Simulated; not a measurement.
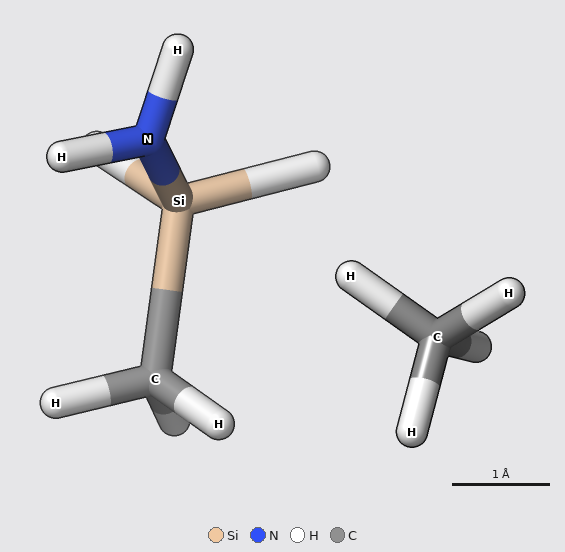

*The starting structure (stick view, seen at a tilt).*

Bond lengths as drawn: C–H 1.09 Å, C–Si 1.86 Å, H–N 1.01 Å, H–Si 1.49 to 1.50 Å and N–Si 1.73 Å.

## C2H11NSi: nudged elastic band

The run: nudged elastic band of C2H11NSi. Method and program: RKS PBE0-D4/def2-SVP.

Figures and captions count atoms from 1; the log counts them from 0 in places.

Input file:
```yaml
crystal:
  periodic: [false, false, false]
  atoms:
    - {symbol: Si, position_ang: [0.084230, -0.882953, -1.333890]}
    - {symbol: N, position_ang: [0.447846, -1.783698, 0.093531]}
    - {symbol: H, position_ang: [0.372413, -1.603710, -2.613626]}
    - {symbol: H, position_ang: [-1.380946, -0.623790, -1.300869]}
    - {symbol: C, position_ang: [1.067128, 0.700497, -1.328400]}
    - {symbol: H, position_ang: [-0.605576, 0.214121, 1.704319]}
    - {symbol: C, position_ang: [-1.130414, 1.133366, 1.965623]}
    - {symbol: H, position_ang: [1.406747, -2.022834, 0.293477]}
    - {symbol: H, position_ang: [-0.160707, -2.542808, 0.356914]}
    - {symbol: H, position_ang: [0.830957, 1.302852, -0.448951]}
    - {symbol: H, position_ang: [0.850132, 1.289850, -2.222861]}
    - {symbol: H, position_ang: [2.140709, 0.492598, -1.323116]}
    - {symbol: H, position_ang: [-1.841370, 0.936419, 2.768187]}
    - {symbol: H, position_ang: [-0.413323, 1.885008, 2.296955]}
    - {symbol: H, position_ang: [-1.667627, 1.504985, 1.092608]}
basis:
  gaussian: {orbitals: def2-SVP}
hamiltonian: {xc: pbe0, dispersion: d4}
neb:
  images: 5
  climbing: true
  max_iterations: 40
  initial_path: idpp
  final_atoms:
    - {symbol: Si, position_ang: [-0.804406, 0.307119, -0.970804]}
    - {symbol: N, position_ang: [1.139592, -1.641517, 1.362692]}
    - {symbol: H, position_ang: [-0.859007, -1.184622, -1.051516]}
    - {symbol: H, position_ang: [-1.701101, 0.815462, -2.051221]}
    - {symbol: C, position_ang: [0.945658, 0.889539, -1.273441]}
    - {symbol: H, position_ang: [0.834823, -1.979850, 2.267208]}
    - {symbol: C, position_ang: [-1.437885, 0.870144, 0.695132]}
    - {symbol: H, position_ang: [2.087382, -1.971013, 1.226152]}
    - {symbol: H, position_ang: [0.562560, -2.095833, 0.664564]}
    - {symbol: H, position_ang: [1.594279, 0.514413, -0.478338]}
    - {symbol: H, position_ang: [0.996436, 1.981376, -1.273506]}
    - {symbol: H, position_ang: [1.325672, 0.534301, -2.233998]}
    - {symbol: H, position_ang: [-2.449661, 0.504000, 0.883641]}
    - {symbol: H, position_ang: [-0.776453, 0.494966, 1.479586]}
    - {symbol: H, position_ang: [-1.457693, 1.961413, 0.753750]}
```

Launched with:
```bash
dft run in.yaml --threads 8 --pin off --events-out ev --progress --plain --max-ram 19148MiB
```

Output:
```
Functional definition: PBE0
  name "PBE0"
  cite "Adamo & Barone, J. Chem. Phys. 110, 6158 (1999) doi:10.1063/1.478522"
  cite "Perdew, Burke & Ernzerhof, Phys. Rev. Lett. 77, 3865 (1996) doi:10.1103/PhysRevLett.77.3865"
  parent pbe
  parameter a = 0.25
  parameter kappa = 0.804
  parameter beta = 0.06672455060314922
  exchange = (1 - a)*pbe_x(kappa = kappa, mu = beta*pi^2/3) + a*exact_x
  correlation = pbe_c(beta = beta)
1261 factors; integrals over basis functions are off by at most 4.7e-4 eV
mean field evaluation 1: about -11597.7749 eV, gradient 7.1e1 eV
mean field evaluation 2: about -11592.6178 eV, gradient 8.2e1 eV
mean field evaluation 4: about -11608.7989 eV, gradient 3.0e0 eV
mean field evaluation 8: about -11608.8301 eV, gradient 1.2e-1 eV
mean field -11608.83008898 eV, -426.6166370223 hartree, gradient 2.3e-5 eV, S^2 0.000000; 0 other end points of the search recorded, 0 dependent functions left out
the calculation of the forces begins
reference -11608.83012124 eV, -426.6166382077 hartree; 22, 22 occupied and 93, 93 virtual orbitals, 1261 factors
1258 factors; integrals over basis functions are off by at most 1.1e-3 eV
mean field evaluation 16: about -11596.9987 eV, gradient 7.0e1 eV
mean field -11608.40575355 eV, -426.6010429831 hartree, gradient 4.3e-5 eV, S^2 0.000000; 0 other end points of the search recorded, 0 dependent functions left out
[... from here on the field's lines of each further geometry are left out, up to the last ...]
WARN: NEB end point (image 0): max|allowed force component| = 2.798e-1 eV/Å (the criterion of neb.relax_end_points is 1.000e-2). That is over neb.f_tol: it is no minimum, so the barrier can be far off. Relax it first
WARN: NEB end point (image 6): max|allowed force component| = 3.607e-1 eV/Å (the criterion of neb.relax_end_points is 1.000e-2). That is over neb.f_tol: it is no minimum, so the barrier can be far off. Relax it first
NEB iter   1: max|band force component| = 5.376e0 eV/Å  barrier→ = 8.0072 eV  barrier← = 7.5918 eV  Δτ_max = 0.2000 Å  (179 SCF iters)
NEB iter   2: max|band force component| = 5.113e0 eV/Å  barrier→ = 6.0818 eV  barrier← = 5.6664 eV  Δτ_max = 0.2000 Å  (144 SCF iters)
NEB iter   3: max|band force component| = 7.266e0 eV/Å  barrier→ = 4.2881 eV  barrier← = 3.8727 eV  Δτ_max = 0.1013 Å  (136 SCF iters)
NEB iter   4: max|band force component| = 3.523e0 eV/Å  barrier→ = 3.8212 eV  barrier← = 3.4058 eV  Δτ_max = 0.2000 Å  (126 SCF iters)
NEB iter   5: max|band force component| = 3.425e0 eV/Å  barrier→ = 2.9402 eV  barrier← = 2.5248 eV  Δτ_max = 0.1013 Å  (129 SCF iters)
NEB iter   6: max|band force component| = 2.062e0 eV/Å  barrier→ = 2.4501 eV  barrier← = 2.0347 eV  Δτ_max = 0.2000 Å  (131 SCF iters)
NEB iter   7: max|band force component| = 2.485e0 eV/Å  barrier→ = 1.8249 eV  barrier← = 1.4095 eV  Δτ_max = 0.1005 Å  (124 SCF iters)
NEB iter   8: max|band force component| = 9.018e-1 eV/Å  barrier→ = 1.9070 eV  barrier← = 1.4916 eV  Δτ_max = 0.1256 Å  (124 SCF iters)
NEB iter   9: max|band force component| = 4.795e-1 eV/Å  barrier→ = 1.8750 eV  barrier← = 1.4596 eV  CI = image 3  Δτ_max = 0.2000 Å  (116 SCF iters)
NEB iter  10: max|band force component| = 6.793e-1 eV/Å  barrier→ = 2.2257 eV  barrier← = 1.8103 eV  CI = image 3  Δτ_max = 0.0998 Å  (126 SCF iters)
NEB iter  11: max|band force component| = 7.119e-1 eV/Å  barrier→ = 2.3123 eV  barrier← = 1.8969 eV  CI = image 3  Δτ_max = 0.2000 Å  (114 SCF iters)
NEB iter  12: max|band force component| = 7.219e-1 eV/Å  barrier→ = 2.5616 eV  barrier← = 2.1462 eV  CI = image 3  Δτ_max = 0.1922 Å  (125 SCF iters)
NEB iter  13: max|band force component| = 4.839e-1 eV/Å  barrier→ = 2.6344 eV  barrier← = 2.2190 eV  CI = image 3  Δτ_max = 0.1986 Å  (124 SCF iters)
NEB iter  14: max|band force component| = 3.388e-1 eV/Å  barrier→ = 2.5915 eV  barrier← = 2.1761 eV  CI = image 3  Δτ_max = 0.0609 Å  (118 SCF iters)
NEB iter  15: max|band force component| = 1.085e-1 eV/Å  barrier→ = 2.5761 eV  barrier← = 2.1607 eV  CI = image 3  Δτ_max = 0.0487 Å  (117 SCF iters)
NEB iter  16: max|band force component| = 1.145e-1 eV/Å  barrier→ = 2.5755 eV  barrier← = 2.1601 eV  CI = image 3  Δτ_max = 0.0244 Å  (118 SCF iters)
NEB iter  17: max|band force component| = 8.452e-2 eV/Å  barrier→ = 2.5743 eV  barrier← = 2.1589 eV  CI = image 3  Δτ_max = 0.0244 Å  (115 SCF iters)
the calculation of the forces begins
reference -11608.37813986 eV, -426.6000281987 hartree; 22, 22 occupied and 93, 93 virtual orbitals, 1257 factors
these checks for a lower state are left out or cut short: stability, starts, cluster_reference, orbital_swaps, neighbouring_geometries, increment
1261 factors; integrals over basis functions are off by at most 9.7e-4 eV
mean field evaluation 992: about -11606.1942 eV, gradient 3.9e0 eV
mean field -11606.25575004 eV, -426.5220318111 hartree, gradient 1.1e-6 eV, S^2 0.000000; 0 other end points of the search recorded, 0 dependent functions left out
the calculation of the forces begins
reference -11606.25577881 eV, -426.5220328685 hartree; 22, 22 occupied and 93, 93 virtual orbitals, 1261 factors
NEB iter  18: max|band force component| = 4.164e-2 eV/Å  barrier→ = 2.5733 eV  barrier← = 2.1579 eV  CI = image 3  CI's point: of a kind that is not told: the force calls were inconclusive, a negative curvature could not be distinguished from the path's own, the only one lies far off the path, or fixed occupations may fill a level only in part  Δτ_max = 0.0000 Å  (987 SCF iters)
```

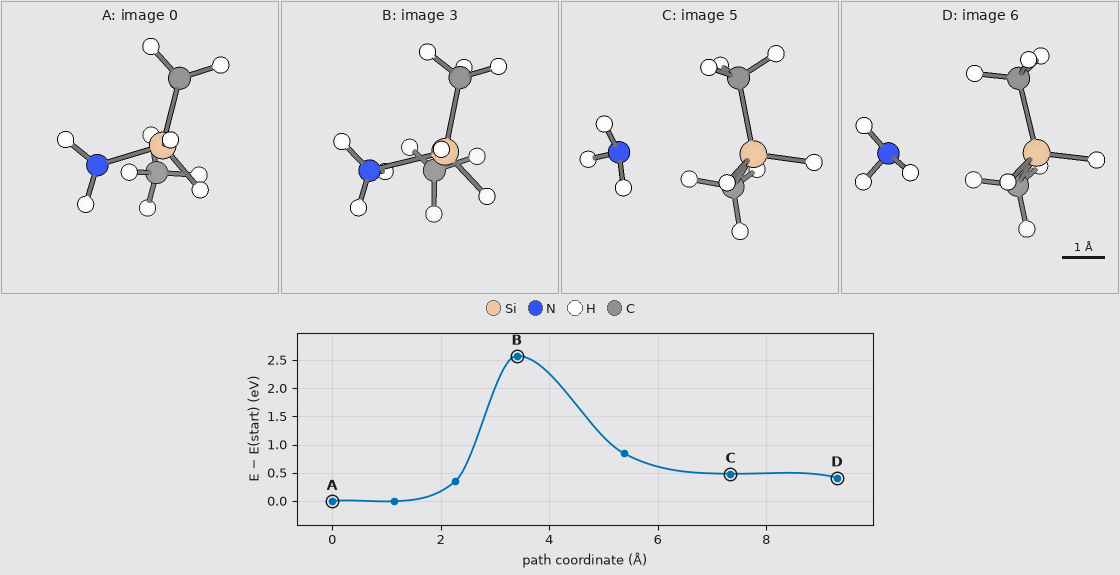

*Images of the last band (counted from 0; ball-and-stick, seen at a tilt) above the energy along the path; the line is a cubic interpolation that uses the forces.*

The highest image is number 3, 2.573 eV above the start and 2.158 eV above the end (the climbing image); the end lies 0.415 eV above the start. The path is 9.31 Å long. The band converged in 18 iterations. The end points carry forces over 0.1 eV/Å, so they aren't fully relaxed minima and the barriers are approximate.

```
Total energy: -11606.45519513 eV, -426.5293612831 hartree
Atom 0 at    -0.222021    -0.519835    -0.710897 Å, force     0.006208    -0.007031    -0.007723 eV/Å
Atom 1 at     0.578376    -1.398347     0.781233 Å, force    -0.005361     0.020128    -0.005571 eV/Å
Atom 2 at     0.257573    -1.583939    -1.704252 Å, force    -0.000274    -0.002019    -0.000110 eV/Å
Atom 3 at    -1.696271    -0.660444    -0.911293 Å, force     0.005753    -0.002437     0.004063 eV/Å
Atom 4 at     0.772007     0.948340    -1.336083 Å, force    -0.021052     0.005765    -0.006643 eV/Å
Atom 5 at     0.048833    -0.495098     1.278985 Å, force     0.009240    -0.035194     0.003692 eV/Å
Atom 6 at    -0.952107     0.720883     1.180043 Å, force     0.007738     0.014681    -0.004010 eV/Å
Atom 7 at     1.598447    -1.454936     0.775734 Å, force    -0.003123     0.006902    -0.002547 eV/Å
Atom 8 at     0.190516    -2.315167     1.006970 Å, force    -0.011520     0.000268     0.006250 eV/Å
Atom 9 at     0.625344     1.873248    -0.763672 Å, force     0.001137     0.003120     0.000624 eV/Å
Atom 10 at     0.495596     1.127104    -2.388289 Å, force     0.007510    -0.003403     0.001195 eV/Å
Atom 11 at     1.843102     0.688683    -1.335763 Å, force     0.002030     0.000365     0.008678 eV/Å
Atom 12 at    -1.791671     0.295857     1.762473 Å, force     0.001469    -0.005771    -0.000795 eV/Å
Atom 13 at    -0.340213     1.326227     1.878617 Å, force     0.000736     0.004150     0.001880 eV/Å
Atom 14 at    -1.407312     1.447327     0.486094 Å, force    -0.000491     0.000475     0.001016 eV/Å
Dipole moment:     0.458909    -0.392288     0.235363 e Å
```

The last band as extended XYZ (Å, eV, eV/Å):
```
15
Properties=species:S:1:pos:R:3:forces:R:3 image=0 energy=-11609.02850
Si    0.0842   -0.8830   -1.3339   -0.0715   0.0792  -0.1372
N     0.4478   -1.7837    0.0935   -0.0198   0.1029   0.1590
H     0.3724   -1.6037   -2.6136    0.0236  -0.0609  -0.1478
H    -1.3809   -0.6238   -1.3009   -0.1467   0.0222  -0.0177
C     1.0671    0.7005   -1.3284   -0.0593  -0.1048  -0.0210
H    -0.6056    0.2141    1.7043    0.1458  -0.2599  -0.0934
C    -1.1304    1.1334    1.9656    0.0081  -0.0076   0.0116
H     1.4067   -2.0228    0.2935    0.2770  -0.0651   0.0780
H    -0.1607   -2.5428    0.3569   -0.1786  -0.2164   0.0940
H     0.8310    1.3029   -0.4490   -0.0673   0.1571   0.2392
H     0.8501    1.2898   -2.2229   -0.0498   0.1594  -0.2333
H     2.1407    0.4926   -1.3231    0.2798  -0.0525   0.0024
H    -1.8414    0.9364    2.7682   -0.1913  -0.0509   0.2150
H    -0.4133    1.8850    2.2970    0.1898   0.2000   0.0838
H    -1.6676    1.5050    1.0926   -0.1399   0.0973  -0.2326
15
Properties=species:S:1:pos:R:3:forces:R:3 image=1 energy=-11609.03350
Si    0.0347   -0.8540   -1.2127    0.0066  -0.0047  -0.0181
N     0.5740   -1.6546    0.2345   -0.0049  -0.0093  -0.0071
H     0.2144   -1.6525   -2.4751    0.0058  -0.0039  -0.0114
H    -1.4352   -0.6277   -1.0515    0.0076  -0.0088  -0.0079
C     0.9775    0.7532   -1.4070    0.0019  -0.0049  -0.0089
H    -0.4582    0.1498    1.5933   -0.0068   0.0129   0.0140
C    -1.0960    1.0044    1.8599   -0.0048   0.0046   0.0168
H     1.5642   -1.8221    0.3766    0.0048  -0.0057  -0.0117
H     0.0299   -2.4280    0.6015    0.0092  -0.0007  -0.0009
H     0.8009    1.4233   -0.5527    0.0008  -0.0128   0.0011
H     0.6712    1.2723   -2.3285    0.0030   0.0011  -0.0018
H     2.0606    0.5640   -1.4774    0.0047  -0.0019  -0.0050
H    -2.0673    0.6397    2.2203   -0.0101   0.0114   0.0155
H    -0.6136    1.6003    2.6463   -0.0095   0.0143   0.0091
H    -1.2569    1.6320    0.9724   -0.0081   0.0084   0.0162
15
Properties=species:S:1:pos:R:3:forces:R:3 image=2 energy=-11608.67814
Si   -0.0542   -0.7558   -0.9687    0.1606  -0.2376  -0.2180
N     0.5628   -1.5685    0.4520    0.0671  -0.0980  -0.1976
H     0.1684   -1.6089   -2.1689   -0.0016  -0.0768  -0.3204
H    -1.5410   -0.5913   -0.8580    0.1581  -0.0615   0.0703
C     0.8562    0.8557   -1.3132    0.0182  -0.0863  -0.0183
H    -0.3171   -0.0420    1.3215   -0.2829   0.4381   0.0686
C    -0.9655    0.8298    1.5274   -0.0519   0.0872   0.2427
H     1.5592   -1.6214    0.6258    0.0372  -0.0346  -0.0679
H     0.0814   -2.3768    0.8301    0.0214  -0.0093  -0.0532
H     0.6775    1.6826   -0.6104   -0.0461  -0.1523   0.0501
H     0.5705    1.1990   -2.3212    0.0115  -0.0125   0.0064
H     1.9391    0.6570   -1.3374    0.0517   0.0113  -0.0246
H    -1.8848    0.4602    1.9966   -0.0945   0.1190   0.1835
H    -0.4127    1.4906    2.2022   -0.1147   0.2032   0.2214
H    -1.2397    1.3897    0.6219    0.0658  -0.0898   0.0570
15
Properties=species:S:1:pos:R:3:forces:R:3 image=3 energy=-11606.45517
Si   -0.2220   -0.5198   -0.7109    0.0062  -0.0070  -0.0077
N     0.5784   -1.3983    0.7812   -0.0054   0.0201  -0.0056
H     0.2576   -1.5839   -1.7043   -0.0003  -0.0020  -0.0001
H    -1.6963   -0.6604   -0.9113    0.0058  -0.0024   0.0041
C     0.7720    0.9483   -1.3361   -0.0211   0.0058  -0.0066
H     0.0488   -0.4951    1.2790    0.0092  -0.0352   0.0037
C    -0.9521    0.7209    1.1800    0.0077   0.0147  -0.0040
H     1.5984   -1.4549    0.7757   -0.0031   0.0069  -0.0025
H     0.1905   -2.3152    1.0070   -0.0115   0.0003   0.0063
H     0.6253    1.8732   -0.7637    0.0011   0.0031   0.0006
H     0.4956    1.1271   -2.3883    0.0075  -0.0034   0.0012
H     1.8431    0.6887   -1.3358    0.0020   0.0004   0.0087
H    -1.7917    0.2959    1.7625    0.0015  -0.0058  -0.0008
H    -0.3402    1.3262    1.8786    0.0007   0.0042   0.0019
H    -1.4073    1.4473    0.4861   -0.0005   0.0005   0.0010
15
Properties=species:S:1:pos:R:3:forces:R:3 image=4 energy=-11608.18186
Si   -0.5971   -0.2248   -0.7583   -0.1481   0.0989   0.0175
N     1.0059   -1.2692    1.0873    0.1287   0.0036   0.0590
H    -0.2187   -1.6428   -1.0666   -0.1916   0.0111   0.1939
H    -1.8700   -0.1324   -1.5573   -0.0692   0.2262  -0.2162
C     0.6844    0.9543   -1.4798    0.0209   0.0412  -0.0585
H     0.6737   -0.7301    1.8811    0.1955  -0.1033   0.1911
C    -1.1737    0.5722    0.8846   -0.0446  -0.0463  -0.1062
H     2.0162   -1.3561    1.1401    0.1067  -0.0212   0.1033
H     0.6043   -2.2025    1.1593    0.0849   0.0167   0.0230
H     0.5515    1.9507   -1.0286    0.0119   0.0208  -0.0619
H     0.5593    1.0571   -2.5675    0.0369  -0.0065  -0.0371
H     1.7169    0.6307   -1.2798   -0.0380  -0.0462   0.0468
H    -1.7973   -0.0362    1.5586    0.0038  -0.1054  -0.0797
H    -0.3546    1.0150    1.4774    0.0044  -0.1154  -0.1177
H    -1.8006    1.4140    0.5493   -0.1022   0.0257   0.0427
15
Properties=species:S:1:pos:R:3:forces:R:3 image=5 energy=-11608.54666
Si   -0.8373   -0.1754   -0.8789   -0.0070  -0.0021  -0.0036
N     1.4353   -0.9257    1.3563    0.0061   0.0040  -0.0013
H    -0.5010   -1.6289   -0.7296   -0.0049   0.0061   0.0021
H    -1.9112   -0.1277   -1.9303   -0.0038   0.0052  -0.0077
C     0.6492    0.8216   -1.4873    0.0071   0.0048   0.0057
H     1.6170   -0.6618    2.3237    0.0127  -0.0010   0.0077
C    -1.5537    0.5238    0.7122   -0.0084  -0.0007   0.0031
H     2.3460   -1.1119    0.9388    0.0064   0.0041  -0.0049
H     0.9571   -1.8249    1.3939    0.0009  -0.0005   0.0019
H     0.8458    1.6600   -0.8016    0.0032  -0.0038   0.0007
H     0.4773    1.2342   -2.4927    0.0015  -0.0093  -0.0017
H     1.5587    0.2047   -1.5163   -0.0047  -0.0015   0.0026
H    -2.3899   -0.0875    1.0853   -0.0082   0.0003  -0.0067
H    -0.7649    0.5526    1.4775   -0.0039  -0.0077   0.0013
H    -1.9282    1.5467    0.5487    0.0029   0.0020   0.0009
15
Properties=species:S:1:pos:R:3:forces:R:3 image=6 energy=-11608.61308
Si   -0.8806   -0.2674   -0.9148    0.0265  -0.0403   0.0259
N     1.6351   -0.7127    1.6336   -0.1715   0.3607  -0.1565
H    -0.4544   -1.6538   -0.5526    0.0327  -0.1342   0.0262
H    -1.9156   -0.4153   -1.9810   -0.0994  -0.0144  -0.1027
C     0.5826    0.6866   -1.5800   -0.0974  -0.0492   0.0312
H     1.4743   -0.8260    2.6270   -0.0261  -0.0639   0.2258
C    -1.6264    0.5716    0.5797    0.0355  -0.0419  -0.0989
H     2.6354   -0.7688    1.4862    0.2288  -0.0515  -0.0250
H     1.2203   -1.5132    1.1712   -0.0654  -0.2188  -0.0779
H     1.3339    0.7912   -0.7937    0.1950   0.0046   0.2257
H     0.2796    1.6861   -1.9025   -0.0789   0.2657  -0.0854
H     1.0364    0.1797   -2.4346    0.1224  -0.1346  -0.2308
H    -2.4626   -0.0023    0.9857   -0.2258  -0.1526   0.1095
H    -0.8632    0.6766    1.3543    0.2213   0.0057   0.1999
H    -1.9947    1.5677    0.3215   -0.0979   0.2647  -0.0670
```

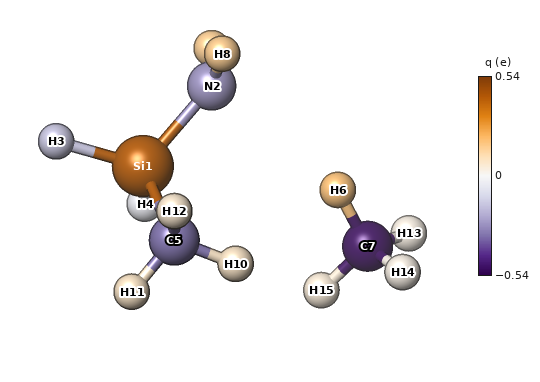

*Mulliken charges, as the colour of each atom (ball-and-stick view, seen at a tilt; atoms are numbered from 1 in the order of the input; Mulliken charges depend strongly on the basis).*

By element: Si +0.43, N −0.26, H −0.16 to +0.20 and C −0.51 to −0.32 e.

Results in brief:

```json
{"quantity": "outcome", "value": "converged"}
{"quantity": "barrier, forward", "value": "2.573 eV"}
{"quantity": "barrier, backward", "value": "2.158 eV"}
{"quantity": "dipole moment (one image of the band)", "value": "3.11 D"}
{"quantity": "hardware", "value": "8 threads of Oxide Virtual Turin-like, 27 GiB of memory available, shared host"}
{"quantity": "wall time", "value": "2.3 min (CPU time 11 min)"}
{"quantity": "peak memory", "value": "0.64 GiB"}
```
